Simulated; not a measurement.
# Ba₂SiO₄ seen along its three axes

Ba₂SiO₄ (space group Pnma, No. 62), with a = 7.521 Å, b = 5.802 Å and c = 10.256 Å. The picture shows the structure after relaxing cell and atoms with r²SCAN.

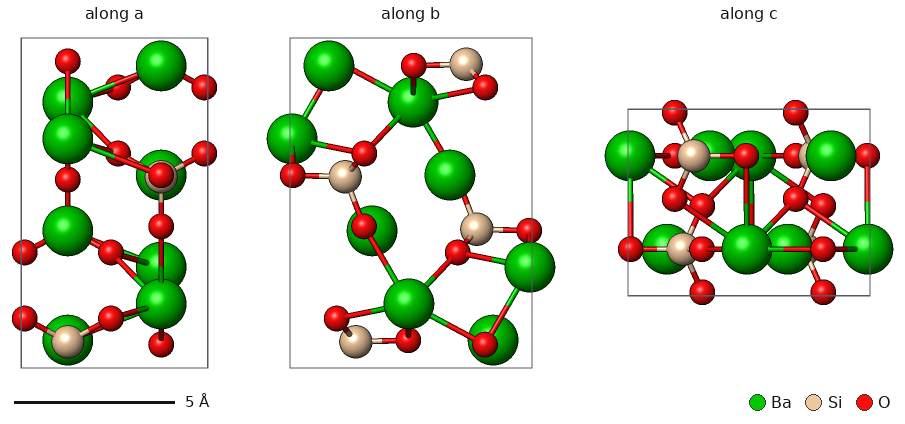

All three outlines are rectangles: b and c (5.80 by 10.26 Å) down a, a and c (7.52 by 10.26 Å) down b and a and b (7.52 by 5.80 Å) down c.

The run (cell relaxation, r2SCAN, Ba2SiO4, 28 atoms, k-mesh 4×5×3, cutoff 500 eV) took 3.2 min on 4 threads of Arm Neoverse V2, shared host.
